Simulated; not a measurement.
# Dielectric function of PtAs₂

Sperrylite (PtAs₂), space group Pa3̄ (No. 205); a = 5.966 Å. The program computed the response with LDA, from independent transitions between the bands, on a mesh of 4 × 4 × 4 k-points, with Gaussian lines of 0.17 eV full width.

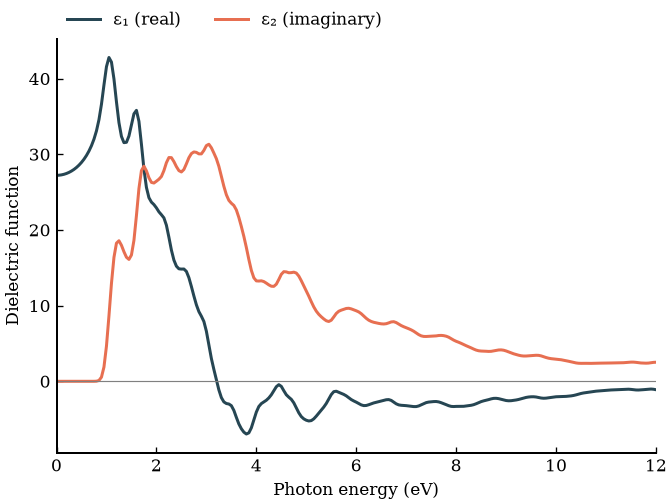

With the ions held still, the dielectric constant at zero frequency is 27.22; its root, 5.22, is the refractive index between the lattice vibrations and the gap. ε₂ is largest at 3.0 eV (31.3) and almost as large at 2.3 eV, with further clear peaks at 1.2 and 1.7 eV. ε₁ turns negative at 3.2 eV. The smallest vertical gap on the mesh is 0.99 eV.

Small bumps, above all near the onset, can be left over from the k-mesh. Local fields are left out. The smallest gap of all, 0.45 eV on the mesh, is indirect; the weak absorption that sets in there needs phonons and is missing here. Two errors of the gap work against each other: LDA as a rule makes it too small, and leaving out spin–orbit coupling, which is sizeable for Pt, as a rule makes it too large.

Measured cost: 2.3 min on 4 threads of Intel Xeon Platinum 8488C (Sapphire Rapids), shared host (SCF and optical response, LDA, As2Pt, 12 atoms, k-mesh 4×4×4, cutoff 420 eV, dense mesh 4×4×4).
